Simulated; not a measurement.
# SiCl: what a guessed cell relaxes into

The task: take a trial cell of SiCl to zero force and stress.

Method: DFT PBE, scalar-relativistic, plane waves, PAW.

2 further runs of the same task are left out: 1 that didn't finish, 1 set aside as unsound or not needed.

## (1) The starting structure

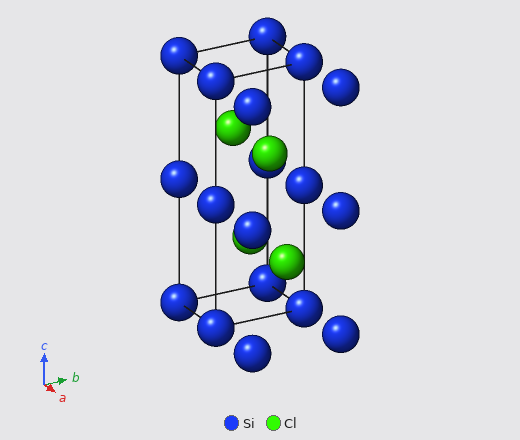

Start, viewed slightly off an axis; silicon blue, chlorine green. 2×1×1 cells are drawn. Atoms on the faces are drawn again on the opposite ones.

As a file:

```
Si Cl
1.0
     3.47215    0.00000    0.00000
    -1.73607    3.00697    0.00000
     0.00000    0.00000    6.81157
Si Cl
2 2
Direct
  0.00000 0.00000 0.00000
  0.00000 0.00000 0.50000
  0.33333 0.66667 0.25000
  0.66667 0.33333 0.75000
```

Recipe of the guess: species swapped into a database cell of VP (P6_3/mmc, No. 194), with Si on the V sites and Cl on the P sites. Its size is a rough estimate.

## (2) Probe: one point on a coarse mesh

The input, input.yaml:

```yaml
crystal:
  lattice:
    - [3.47214624, 0.0, 0.0]
    - [-1.73607312, 3.00696685, 0.0]
    - [0.0, 0.0, 6.81157074]
  atoms:
    - { symbol: Si, position: [0.0, 0.0, 0.0] }
    - { symbol: Si, position: [0.0, 0.0, 0.5] }
    - { symbol: Cl, position: [0.33333333, 0.66666667, 0.25] }
    - { symbol: Cl, position: [0.66666667, 0.33333333, 0.75] }
basis:
  ecutwfc: 420
kpoints:
  mp_grid: { grid: [6, 6, 4] }
hamiltonian:
  xc: pbe
scf:
  occupations: { method: gaussian, width: 0.1 }
  lower_state_search: "off"
output:
  forces: true
  stress: true
  eigenvalues: true
```

Started as:

```bash
$ dft run input.yaml --threads 1 --pin off --max-ram 2560MiB --backend cpu --events-out ev --progress --plain --runs-dir out
```

The program printed:

```text
[... 32 lines left out ...]
SCF 1 converged in 6 iterations: F = -3427.483571 eV  dr2 = 4.19e-9
SCF converged after 6 iterations
Free energy (F): -3427.483571 eV
Harris-Foulkes:  -3427.483571 eV  (|F-HF|=2.19e-9)
Internal energy: -3427.468455 eV  (E = F + TS)
E sigma→0 (E₀):  -3427.476013 eV
Entropy (-TS):   -0.015116 eV (-3.779 meV/atom)
Fermi energy:    9.365236 eV
--- Per-component energies (eV) ---
  E_band       = 20.711949
  E_kinetic    = 401.907824
  E_local      = -408.900809  (includes V_loc(G=0)·N_el)
  E_nonlocal   = 112.394054
  E_hartree    = 124.507312
  E_xc         = -325.897412
  E_vxc        = -338.894959  (∫ρ·V_xc dr)
  E_paw        = -2340.376687  (= ΣΔE_a)
  E_vpaw       = 5.190137  (= ΣTr[D̂ρ^β])
  E_aug_tail   = 0.000207  (compensation charges beyond the density's cutoff)
  E_ewald      = -991.102944
  E_smearing   = -0.015116  (= −TS)
  E_closure    = -0.000000  (closes the sum)
  Σ components = -3427.483571   (vs F -3427.483571, Δ=0.00e0)
--- Forces (eV/Å), atoms counted from 1 ---
  atom   1  Si     0.00000000     0.00000000     0.00000000
  atom   2  Si    -0.00000000     0.00000000    -0.00000000
  atom   3  Cl     0.00000000    -0.00000000     0.00000000
  atom   4  Cl     0.00000000     0.00000000     0.00000000
  max |Σ_I F_I| component: 3.70e-17 eV/Å
--- Stress (GPa, compression-positive) ---
        8.006324      -0.000000       0.000000
        0.000000       8.006324       0.000000
        0.000000       0.000000      27.589704
  P = ⅓ Tr σ = 14.5341 GPa (145.341 kbar)
--- Band table (eV; the first three rows and the last of 21) ---
  k-point 0: bands = ["-9.9813", "-9.3369", "-2.2028", "2.3794", "2.4651", "3.9077", "3.9077", "3.9607", "3.9607", "8.3096", "8.7372", "11.4150", "11.4150", "11.7517", "11.7517"]
  k-point 1: bands = ["-9.8994", "-9.4464", "-1.8214", "0.7004", "3.9169", "3.9169", "3.9544", "3.9544", "4.1902", "7.2689", "9.6231", "11.3683", "11.3683", "11.4675", "11.5850"]
  k-point 2: bands = ["-9.6864", "-9.6864", "-0.7829", "-0.7829", "3.9370", "3.9370", "3.9370", "3.9370", "5.8372", "5.8372", "10.5939", "10.5939", "11.3832", "11.3832", "11.3832"]
  k-point 20: bands = ["-8.7255", "-8.7255", "-0.4309", "-0.4309", "0.9076", "0.9076", "2.7749", "2.7749", "5.1913", "5.1913", "7.4758", "7.4758", "11.4880", "11.4880", "12.2821"]
```

Run time: 1.3 s. Hardware: 1 thread of Arm Neoverse V2, shared host; peak memory 0.3 GiB.

The probe gives pressure 14.5 GPa, largest force 0.00 eV/Å, gap on this mesh none (metal). A cheap, loose relaxation comes first.

## (3) Rough relaxation on the coarse mesh

Edit input.yaml of step 2 so:

```diff
@@ -23 +23,6 @@
   eigenvalues: true
+relax:
+  adjacent_minimum: "off"
+  f_tol: 0.04
+  max_steps: 70
+  cell: { stress_tol: 0.4 }
```

Started as:

```bash
$ dft run input.yaml --threads 1 --pin off --max-ram 2560MiB --backend cpu --events-out ev --progress --plain --runs-dir out
```

The program printed:

```text
Warning: RAYON_NUM_THREADS=1 ignored (pool sized by the plan → 1); use --threads N
Engine: dft, aarch64-unknown-linux-gnu
Pseudopotentials: kind: paw
Pseudopotential: Si, paw, valence charge 4, recommended cutoff 420 eV (normal), Si.paw
Pseudopotential: Cl, paw, valence charge 7, recommended cutoff 420 eV (normal), Cl.paw
Functional definition: PBE
  parameter kappa = 0.804
  parameter beta = 0.06672455060314922
  exchange = pbe_x(kappa = kappa, mu = beta*pi^2/3)
  correlation = pbe_c(beta = beta)
Crystal: 4 atoms, lattice volume = 71.117 Å³
Basis set: ecut = 420 eV, 1373 PW (Γ), exchange–correlation on 48×48×96 points (8 copies of the dense FFT grid, shifted against one another)
Bands: 15, of which v1, the nominal top of the filled ones, is band 11 counted from 1 (10 counted from 0)
Symmetry: 24 space group operations
Space group: P63/mmc (ITA 194), of the structure as read, at distance tolerance 4.1e-5 Å
k-points: 21 of 144
Non-local potential: Si, projectors of the file, l = 0: 2, l = 1: 2, l = 2: 2
Non-local potential: Cl, projectors of the file, l = 0: 2, l = 1: 2, l = 2: 2
PAW form: soft (Blöchl's): semilocal exchange-correlation on the pseudo side does not see the compensation charge
PAW one-centre angular grid: Si, 110 points (default); XC on 64 Gauss nodes
PAW one-centre angular grid: Cl, 110 points (default); XC on 64 Gauss nodes
Initial density: superposition of atomic densities (neutral atoms: chi_scale 0, normalization atom), corrected by the library's trained network
Initial wavefunctions: pseudopotential atomic-orbital guess
Functional: x = pbe(κ = 0.804, μ = 0.2195149727645171), c = pbe(β = 0.06672455060314922)
SCF iter   1: F=—  HF=-3427.484907 eV  |F-HF|=—  |Δ(HF+E_count)|=         —  Δρ=2.85e-3  dr2=5.35e-3  ethr=1.77e-3  ⟨swp⟩=5.6  Hψ=1813  notcnv=0
preconditioner: auto → Kerker (q_TF=auto, 2.244 Å⁻¹)  [metal: Δε(μ)=0.078 eV  Ē_g=9.775 eV  σ=0.100 eV  W_gap=0.38  n_scr=10 (ndim 8)  ℏωp=20.7 eV  f_vac=0.000  D(μ)=3.03/eV (n_scr^D=24)]
SCF iter   2: F=—  HF=-3427.483662 eV  |F-HF|=—  |Δ(HF+E_count)|=   1.24e-3  Δρ=1.62e-3  dr2=1.68e-3  ethr=2.43e-5  ⟨swp⟩=1.8  Hψ=552  notcnv=0
SCF iter   3: F=—  HF=-3427.483570 eV  |F-HF|=—  |Δ(HF+E_count)|=   9.24e-5  Δρ=1.98e-4  dr2=3.36e-5  ethr=7.64e-6  ⟨swp⟩=2.3  Hψ=502  notcnv=0
SCF iter   4: F=—  HF=-3427.483570 eV  |F-HF|=—  |Δ(HF+E_count)|=   1.90e-7  Δρ=4.22e-5  dr2=1.21e-6  ethr=1.53e-7  ⟨swp⟩=2.2  Hψ=532  notcnv=0
iter 5 did not close the SCF: its close was put off for the readings that it lacked (scf_convergence_deferred on its scf_iter line)
SCF iter   5: F=-3427.483571 eV  HF=-3427.483571 eV  |F-HF|=2.31e-8  |Δ(HF+E_count)|=   6.32e-7  Δρ=1.03e-5  dr2=8.21e-8  ethr=5.50e-9  ⟨swp⟩=2.6  Hψ=549  notcnv=0
SCF iter   6: F=-3427.483571 eV  HF=-3427.483571 eV  |F-HF|=2.19e-9  |Δ(HF+E_count)|=   3.76e-8  Δρ=2.37e-6  dr2=4.19e-9  ethr=3.73e-10  ⟨swp⟩=3.2  Hψ=1265  notcnv=0
SCF 1 converged in 6 iterations: F = -3427.483571 eV  dr2 = 4.19e-9
relax step   1: F+E_penalty+E_count = -3427.48357092 eV  Δ(F+E_penalty+E_count) = +0.000e0 eV  max|allowed force component| = 1.897e-16 eV/Å  Δτ_max = 0.0000 Å  P = +14.534 GPa  Ω = 71.117 Å³  (6 SCF iters, dr2 threshold 1.00e-7 eV, accepted)
Crystal: 4 atoms, lattice volume = 75.956 Å³
Basis set: ecut = 420 eV, 1493 PW (Γ), exchange–correlation on 48×48×96 points (8 copies of the dense FFT grid, shifted against one another)
Initial density: handed on by an earlier stage of this run
Initial wavefunctions: those handed on with the density
iter 1 solved again at ethr=1.86e-4 eV; its pass at ethr=3.10e-3 eV (dr2=4.10e-2 eV) is discarded
SCF iter   1: F=—  HF=-3428.067085 eV  |F-HF|=—  |Δ(HF+E_count)|=         —  Δρ=5.63e-3  dr2=4.53e-2  ethr=1.86e-4  ⟨swp⟩=1.0  Hψ=2154  notcnv=0
preconditioner: auto → none  [insulator: Δε(μ)=0.097 eV  Ē_g=9.465 eV  σ=0.100 eV  W_gap=0.51  n_scr=10 (ndim 8)  ℏωp=20.0 eV  f_vac=0.000  D(μ)=2.34/eV (n_scr^D=22)  ε∞_Penn≈5.5]
SCF iter   2: F=—  HF=-3428.054388 eV  |F-HF|=—  |Δ(HF+E_count)|=   1.27e-2  Δρ=2.01e-3  dr2=5.08e-3  ethr=1.86e-4  ⟨swp⟩=2.4  Hψ=481  notcnv=0
SCF iter   3: F=—  HF=-3428.052998 eV  |F-HF|=—  |Δ(HF+E_count)|=   1.39e-3  Δρ=3.60e-4  dr2=6.99e-5  ethr=2.31e-5  ⟨swp⟩=2.2  Hψ=451  notcnv=0
SCF iter   4: F=—  HF=-3428.053035 eV  |F-HF|=—  |Δ(HF+E_count)|=   3.69e-5  Δρ=5.91e-5  dr2=1.23e-6  ethr=3.18e-7  ⟨swp⟩=2.4  Hψ=508  notcnv=0
iter 5 did not close the SCF: its close was put off for the readings that it lacked (scf_convergence_deferred on its scf_iter line)
SCF iter   5: F=-3428.053037 eV  HF=-3428.053037 eV  |F-HF|=4.20e-9  |Δ(HF+E_count)|=   1.20e-6  Δρ=4.05e-6  dr2=8.70e-9  ethr=5.61e-9  ⟨swp⟩=2.4  Hψ=522  notcnv=0
SCF iter   6: F=-3428.053037 eV  HF=-3428.053037 eV  |F-HF|=5.71e-10  |Δ(HF+E_count)|=   6.56e-9  Δρ=9.62e-7  dr2=2.15e-10  ethr=3.96e-11  ⟨swp⟩=1.1  Hψ=965  notcnv=0
SCF 2 converged in 6 iterations: F = -3428.053037 eV  dr2 = 2.15e-10
relax step   2: F+E_penalty+E_count = -3428.05303652 eV  Δ(F+E_penalty+E_count) = -5.695e-1 eV  max|allowed force component| = 1.642e-16 eV/Å  Δτ_max = 0.0000 Å  P = +8.338 GPa  Ω = 75.956 Å³  energy of the carried Pulay correction = -3.038e-4 eV  (6 SCF iters, dr2 threshold 4.00e-7 eV, accepted)
Crystal: 4 atoms, lattice volume = 78.933 Å³
Basis set: ecut = 420 eV, 1543 PW (Γ), exchange–correlation on 48×48×96 points (8 copies of the dense FFT grid, shifted against one another)
iter 1 solved again at ethr=1.11e-4 eV; its pass at ethr=3.10e-3 eV (dr2=2.45e-2 eV) is discarded
SCF iter   1: F=—  HF=-3428.473998 eV  |F-HF|=—  |Δ(HF+E_count)|=         —  Δρ=4.34e-3  dr2=2.99e-2  ethr=1.11e-4  ⟨swp⟩=1.0  Hψ=2208  notcnv=0
eigensolver tolerance schedule calibrated: the retry pair's looser diagonalisation under-reported the residual by θ = 0.18 (0.13/decade); ethr = c·dr2/N_el runs at the constant in force after the calibration composes with the one it found (an armed cap, an earlier calibration), c = 6.4e-2
preconditioner: auto → Kerker (q_TF=auto, 2.205 Å⁻¹)  [metal: Δε(μ)=0.091 eV  Ē_g=9.222 eV  σ=0.100 eV  W_gap=0.48  n_scr=10 (ndim 8)  ℏωp=19.6 eV  f_vac=0.000  D(μ)=1.99/eV (n_scr^D=10)]
SCF iter   2: F=—  HF=-3428.466698 eV  |F-HF|=—  |Δ(HF+E_count)|=   7.30e-3  Δρ=2.08e-3  dr2=6.63e-3  ethr=8.64e-5  ⟨swp⟩=2.5  Hψ=480  notcnv=0
SCF iter   3: F=—  HF=-3428.464785 eV  |F-HF|=—  |Δ(HF+E_count)|=   1.91e-3  Δρ=6.27e-4  dr2=4.66e-4  ethr=1.92e-5  ⟨swp⟩=2.3  Hψ=490  notcnv=0
SCF iter   4: F=—  HF=-3428.464671 eV  |F-HF|=—  |Δ(HF+E_count)|=   1.13e-4  Δρ=1.03e-4  dr2=1.09e-5  ethr=1.35e-6  ⟨swp⟩=2.0  Hψ=503  notcnv=0
SCF iter   5: F=—  HF=-3428.464684 eV  |F-HF|=—  |Δ(HF+E_count)|=   1.31e-5  Δρ=2.50e-5  dr2=7.71e-7  ethr=3.14e-8  ⟨swp⟩=2.0  Hψ=525  notcnv=0
SCF iter   6: F=-3428.464685 eV  HF=-3428.464685 eV  |F-HF|=1.86e-8  |Δ(HF+E_count)|=   6.25e-7  Δρ=5.71e-6  dr2=2.92e-8  ethr=1.16e-9  ⟨swp⟩=5.4  Hψ=1545  notcnv=0
SCF 3 converged in 6 iterations: F = -3428.464685 eV  dr2 = 2.92e-8
relax step   3: F+E_penalty+E_count = -3428.46468510 eV  Δ(F+E_penalty+E_count) = -4.116e-1 eV  max|allowed force component| = 4.626e-17 eV/Å  Δτ_max = 0.0000 Å  P = +4.543 GPa  Ω = 78.933 Å³  energy of the carried Pulay correction = -4.735e-4 eV  (6 SCF iters, dr2 threshold 4.00e-7 eV, accepted)
[... from here on, the SCF cycles and remarks between the steps are left out ...]
relax step   4: F+E_penalty+E_count = -3428.77903667 eV  Δ(F+E_penalty+E_count) = -3.144e-1 eV  max|allowed force component| = 1.388e-17 eV/Å  Δτ_max = 0.0000 Å  P = +2.019 GPa  Ω = 80.492 Å³  energy of the carried Pulay correction = -5.511e-4 eV  (6 SCF iters, dr2 threshold 4.00e-7 eV, accepted)
relax step   5: F+E_penalty+E_count = -3429.03701833 eV  Δ(F+E_penalty+E_count) = -2.580e-1 eV  max|allowed force component| = 8.674e-18 eV/Å  Δτ_max = 0.0000 Å  P = +0.518 GPa  Ω = 80.442 Å³  energy of the carried Pulay correction = -5.303e-4 eV  (6 SCF iters, dr2 threshold 4.00e-7 eV, accepted)
relax step   6: F+E_penalty+E_count = -3429.21513246 eV  Δ(F+E_penalty+E_count) = -1.781e-1 eV  max|allowed force component| = 9.252e-18 eV/Å  Δτ_max = 0.0000 Å  P = -0.229 GPa  Ω = 78.916 Å³  energy of the carried Pulay correction = -4.201e-4 eV  (6 SCF iters, dr2 threshold 4.00e-7 eV, accepted)
relax step   7: F+E_penalty+E_count = -3429.27181553 eV  Δ(F+E_penalty+E_count) = -5.668e-2 eV  max|allowed force component| = 4.163e-17 eV/Å  Δτ_max = 0.0000 Å  P = -0.108 GPa  Ω = 76.788 Å³  energy of the carried Pulay correction = -2.766e-4 eV  (6 SCF iters, dr2 threshold 4.00e-7 eV, accepted)
relax step   8: F+E_penalty+E_count = -3429.27439548 eV  Δ(F+E_penalty+E_count) = -2.580e-3 eV  max|allowed force component| = 3.238e-17 eV/Å  Δτ_max = 0.0000 Å  P = +0.091 GPa  Ω = 76.048 Å³  energy of the carried Pulay correction = -2.269e-4 eV  (6 SCF iters, dr2 threshold 4.00e-7 eV, accepted)
relax step   9: F+E_penalty+E_count = -3429.29103710 eV  Δ(F+E_penalty+E_count) = -1.664e-2 eV  max|allowed force component| = 4.048e-17 eV/Å  Δτ_max = 0.0000 Å  P = +0.281 GPa  Ω = 76.048 Å³  stress off target by 5.44e-1 GPa  SCF on the basis re-selected at this cell (its energy is not comparable with the rows above)  (6 SCF iters)
relax step  10: F+E_penalty+E_count = -3429.29146009 eV  Δ(F+E_penalty+E_count) = -4.230e-4 eV  max|allowed force component| = 4.048e-17 eV/Å  Δτ_max = 0.0000 Å  P = -0.058 GPa  Ω = 76.501 Å³  energy of the carried Pulay correction = -2.003e-5 eV  (6 SCF iters, dr2 threshold 4.00e-7 eV, accepted)
iter 1 solved again at ethr=2.76e-7 eV; its pass at ethr=3.10e-3 eV (dr2=6.07e-5 eV) is discarded
SCF iter   1: F=—  HF=-3429.291436 eV  |F-HF|=—  |Δ(HF+E_count)|=         —  Δρ=2.22e-6  dr2=8.90e-10  ethr=2.76e-7  ⟨swp⟩=2.9  Hψ=2628  notcnv=0
eigensolver tolerance schedule: the retry pair's looser diagonalisation over-reported the residual by 68225.84 of it (diagonalisation noise at an unbounded share of the residual, at the tolerance the schedule requests for it); recorded, not acted on — ethr = c·dr2/N_el stays at c = 1.0e-1
preconditioner: auto → none  [metal: Δε(μ)=0.094 eV  Ē_g=8.682 eV  σ=0.100 eV  W_gap=0.49  n_scr=6 (ndim 8)  ℏωp=19.9 eV  f_vac=0.000  D(μ)=2.83/eV (n_scr^D=24)]
SCF iter   2: F=—  HF=-3429.291481 eV  |F-HF|=—  |Δ(HF+E_count)|=   4.50e-5  Δρ=1.11e-6  dr2=3.36e-10  ethr=4.05e-12  ⟨swp⟩=3.1  Hψ=777  notcnv=0
iter 3 did not close the SCF: its close was put off for the readings that it lacked (scf_convergence_deferred on its scf_iter line)
SCF iter   3: F=-3429.291481 eV  HF=-3429.291481 eV  |F-HF|=1.01e-9  |Δ(HF+E_count)|=  9.19e-10  Δρ=7.63e-7  dr2=1.08e-10  ethr=1.53e-12  ⟨swp⟩=1.0  Hψ=315  notcnv=0
iter 4 did not close the SCF: its close was put off for the readings that it lacked (scf_convergence_deferred on its scf_iter line)
SCF iter   4: F=-3429.291481 eV  HF=-3429.291481 eV  |F-HF|=9.09e-13  |Δ(HF+E_count)|=   1.05e-9  Δρ=8.75e-8  dr2=5.54e-12  ethr=1.00e-12  ⟨swp⟩=2.2  Hψ=528  notcnv=0
iter 5 did not close the SCF: its close was put off for the readings that it lacked (scf_convergence_deferred on its scf_iter line)
SCF iter   5: F=-3429.291481 eV  HF=-3429.291481 eV  |F-HF|=0.00e0  |Δ(HF+E_count)|=  9.09e-13  Δρ=4.11e-8  dr2=1.32e-12  ethr=1.00e-12  ⟨swp⟩=1.0  Hψ=315  notcnv=0
iter 6 did not close the SCF: its close was put off for the readings that it lacked (scf_convergence_deferred on its scf_iter line)
SCF iter   6: F=-3429.291481 eV  HF=-3429.291481 eV  |F-HF|=4.55e-13  |Δ(HF+E_count)|=  4.55e-13  Δρ=1.98e-8  dr2=2.79e-13  ethr=1.00e-12  ⟨swp⟩=1.0  Hψ=315  notcnv=0
SCF iter   7: F=-3429.291481 eV  HF=-3429.291481 eV  |F-HF|=1.36e-12  |Δ(HF+E_count)|=  2.27e-12  Δρ=8.59e-9  dr2=5.02e-14  ethr=1.00e-12  ⟨swp⟩=1.0  Hψ=714  notcnv=0
SCF 11 converged in 7 iterations: F = -3429.291481 eV  dr2 = 5.02e-14
relax step  11: F+E_penalty+E_count = -3429.29148145 eV  Δ(F+E_penalty+E_count) = -2.136e-5 eV  max|allowed force component| = 4.510e-17 eV/Å  Δτ_max = 0.0000 Å  P = -0.058 GPa  Ω = 76.501 Å³  stress off target by 8.67e-2 GPa  SCF on the basis re-selected at this cell (its energy is not comparable with the rows above)  (7 SCF iters)
basis re-selected at this cell: Δ(F+E_penalty+E_count) = -2.136e-5 eV, ΔP = +0.000 GPa vs the last step (what re-selecting the basis moved, of the pressure what is left beyond the Pulay correction that the steps carried, after the strain that the cell walked since its last selection, with what the two solves' SCF thresholds leave and, on support functions, any second-order correction that the steps lacked; it is no measure of the basis error at this ecutwfc). This SCF's stress stands 8.67e-2 GPa from its target on what of the cell is left free (relax.cell.stress_tol is 4.00e-1 GPa) and its largest allowed force component is 4.51e-17 eV/Å (relax.f_tol is 4.00e-2 eV/Å): within both
SCF converged after 7 iterations
Free energy (F): -3429.291481 eV
Harris-Foulkes:  -3429.291481 eV  (|F-HF|=1.36e-12)
Internal energy: -3429.277340 eV  (E = F + TS)
E sigma→0 (E₀):  -3429.284411 eV
Entropy (-TS):   -0.014141 eV (-3.535 meV/atom)
Fermi energy:    6.770587 eV
--- Per-component energies (eV) ---
  E_band       = 12.086933
  E_kinetic    = 393.567955
  E_local      = -433.121890  (includes V_loc(G=0)·N_el)
  E_nonlocal   = 109.133526
  E_hartree    = 135.820664
  E_xc         = -322.042322
  E_vxc        = -333.900827  (∫ρ·V_xc dr)
  E_paw        = -2340.610472  (= ΣΔE_a)
  E_vpaw       = 4.766638  (= ΣTr[D̂ρ^β])
  E_aug_tail   = 0.000206  (compensation charges beyond the density's cutoff)
  E_ewald      = -972.025008
  E_smearing   = -0.014141  (= −TS)
  E_closure    = 0.000000  (closes the sum)
  Σ components = -3429.291481   (vs F -3429.291481, Δ=0.00e0)
--- Forces (eV/Å), atoms counted from 1 ---
  atom   1  Si    -0.00000000    -0.00000000     0.00000000
  atom   2  Si     0.00000000    -0.00000000    -0.00000000
  atom   3  Cl     0.00000000     0.00000000     0.00000000
  atom   4  Cl    -0.00000000    -0.00000000     0.00000000
  max |Σ_I F_I| component: 9.25e-18 eV/Å
--- Stress (GPa, compression-positive) ---
       -0.042907       0.000000       0.000000
        0.000000      -0.042907       0.000000
        0.000000       0.000000      -0.086718
  P = ⅓ Tr σ = -0.0575 GPa (-0.575 kbar)
--- Band table (eV; the first three rows and the last of 21) ---
  k-point 0: bands = ["-9.8084", "-9.5591", "-3.4905", "-1.1706", "0.7272", "5.2852", "5.2852", "5.2950", "5.2950", "5.6100", "7.6969", "11.4620", "12.4384", "12.4384", "12.4567"]
  k-point 1: bands = ["-9.7747", "-9.5988", "-3.2735", "-1.7932", "1.5560", "4.6157", "5.2866", "5.2866", "5.2936", "5.2936", "8.6060", "10.9860", "12.4333", "12.4333", "12.4459"]
  k-point 2: bands = ["-9.6897", "-9.6897", "-2.6643", "-2.6643", "3.0402", "3.0402", "5.2902", "5.2902", "5.2902", "5.2902", "9.9220", "9.9220", "12.4317", "12.4317", "12.4317"]
  k-point 20: bands = ["-8.2543", "-8.2543", "0.3176", "0.3176", "1.4553", "1.4553", "2.4947", "2.4947", "3.4864", "3.4864", "5.2429", "5.2429", "8.0046", "8.0046", "9.8675"]
--- Relaxed structure (9 steps of the walk, 9 accepted, 2 SCFs on fresh bases) ---
  F+E_penalty+E_count = -3429.29148145 eV   max|allowed force component| = 4.510e-17 eV/Å   (the final SCF, on the basis selected at the relaxed cell)
  cell:  # Å, volume = 76.5009 Å³
    - [3.171107099871955, 7.935688640178152e-34, 0.0]
    - [-1.5855535499359774, 2.74625930661031, 0.0]
    - [0.0, 0.0, 8.784442246466169]
  atoms:
    - { symbol: Si, position: [-5.163339029457548e-36, 3.9363401864156125e-35, 7.21585945422958e-36] }
    - { symbol: Si, position: [1.2157574718949852e-35, 4.670234119476181e-36, 0.5] }
    - { symbol: Cl, position: [0.3333333333333333, 0.6666666666666666, 0.25] }
    - { symbol: Cl, position: [0.6666666666666666, 0.3333333333333333, 0.75] }
```

Run time: 16 s. Hardware: 1 thread of Arm Neoverse V2, shared host; peak memory 0.33 GiB.

Relaxation path:

```csv
step,E - E(step 1) (eV/cell),largest force component (eV/Å),pressure (GPa),volume (Å³)
1,0.0000,0.0000,14.53,71.12
2,-0.5695,0.0000,8.34,75.96
3,-0.9811,0.0000,4.54,78.93
4,-1.2955,0.0000,2.02,80.49
5,-1.5534,0.0000,0.52,80.44
6,-1.7316,0.0000,-0.23,78.92
7,-1.7882,0.0000,-0.11,76.79
8,-1.7908,0.0000,0.09,76.05
9,-1.8075,0.0000,0.28,76.05
10,-1.8079,0.0000,-0.06,76.50
11,-1.8079,0.0000,-0.06,76.50
```

Step 1 is the start. Steps 9, 11 each repeat the geometry before them on a plane-wave basis chosen anew, so the energy can jump there without any move.

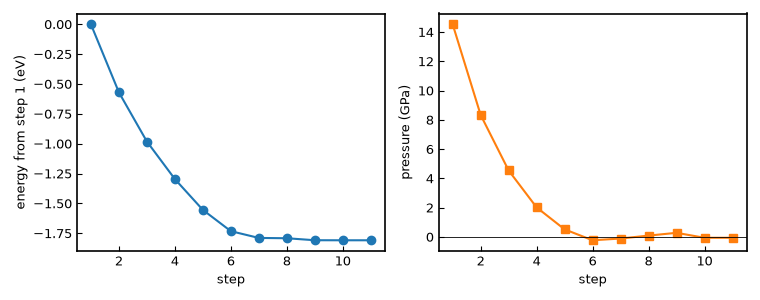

Energy and pressure along the relaxation.

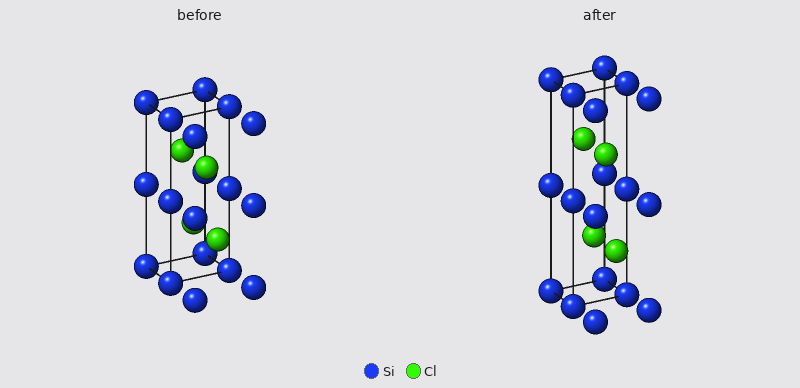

The structure before (left) and after (right) the relaxation, drawn at the same scale.

|  | before | after | change |
| --- | --- | --- | --- |
| a (Å) | 3.472 | 3.171 | -8.7 % |
| b (Å) | 3.472 | 3.171 | -8.7 % |
| c (Å) | 6.812 | 8.784 | +29.0 % |
| volume (Å³/atom) | 17.78 | 19.13 | +7.6 % |
| shortest distance (Å) | 2.630 | 2.859 | +8.7 % |
| space group (0.01 Å) | P6_3/mmc | P6_3/mmc | same |

The run keeps the 24 symmetry operations of the start, so it could not have lowered the symmetry.

(Continued in part 2 of 2.)
